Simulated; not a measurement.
# Infrared and Raman lines of BN

BN, hexagonal, space group P6₃mc (No. 186); a = 2.552 Å and c = 4.220 Å. The modes were computed with PBE by linear response (a plane-wave cutoff of 420 eV and 9 × 9 × 6 k-points). Each line is drawn with a width of 12 cm⁻¹, chosen for the plot; the lines are those of transverse modes, and the longitudinal ones of polar modes lie higher.

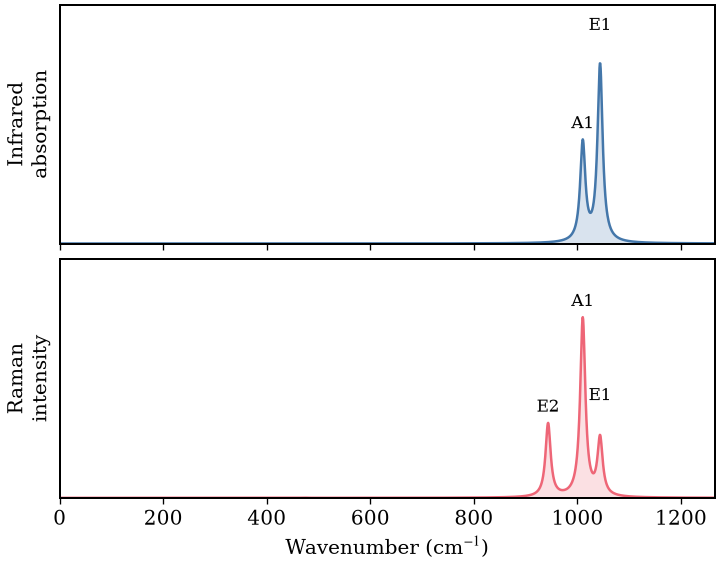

**At which wavenumber is the strongest infrared line?** 1043.7 cm⁻¹.

**How many lines does the infrared spectrum show, counting those above 3 % of the strongest?** Two, although there are 9 optical modes at the zone centre.

**Is there a mode that shows in both spectra, and what does that say about the crystal?** Yes, at 1010 and 1044 cm⁻¹, so the crystal has no centre of inversion.

| frequency (cm⁻¹) | modes | infrared (strongest = 100) | Raman (strongest = 100) |
| --- | --- | --- | --- |
| 472.1 | 2 | 0 | 0.1 |
| 943.3 | 2 | 0 | 41 |
| 953.8 | 1 | 0 | 0 |
| 1010.3 | 1 | 56 | 100 |
| 1043.7 | 2 | 100 | 32 |
| 1112.2 | 1 | 0 | 0 |

Cost of the run (DFPT phonons and Raman tensors, PBE, BN, 4 atoms, k-mesh 9×9×6, cutoff 420 eV): 1.7 min of wall time on 4 threads of Arm Neoverse V2, shared host.
